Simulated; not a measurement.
# How the atoms sit in CrI₂

CrI₂ (space group C2/m, No. 12); a = 6.865 Å, b = 3.961 Å, c = 6.789 Å and β = 109.8°. This is the relaxed structure, by PBEsol with D4 dispersion.

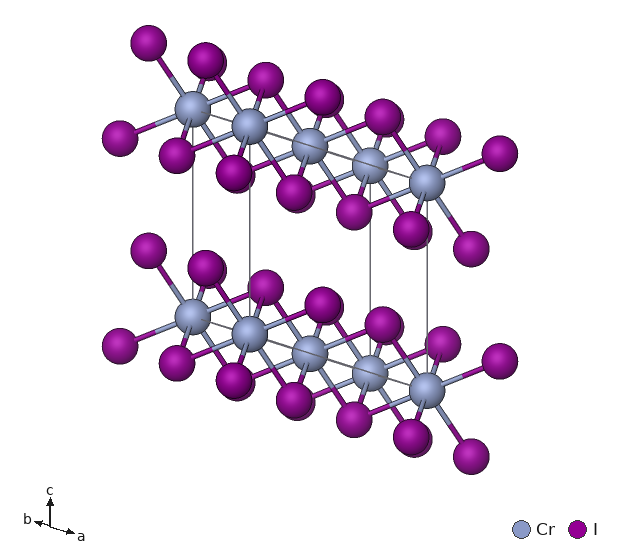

Thin lines mark the conventional cell. Atoms beyond the cell are drawn where they complete the neighbours of those inside.

Around each Cr lie six I, at the corners of a regular octahedron, 2.79 Å away. The CrI₆ octahedra share edges with one another. Each I is bound to three Cr. The bonds drawn link the atoms into layers; none run from one layer to the next.

With 2 formula units in a cell of 173.7 Å³ the density is 5.85 g/cm³. The run says nothing on whether this crystal structure is the stable one.

The run (cell relaxation, PBEsol+D4, spin-polarised, CrI2, 3 atoms, k-mesh 12×12×8, cutoff 420 eV) took 3.7 min on 2 threads of Arm Neoverse V2, shared host.
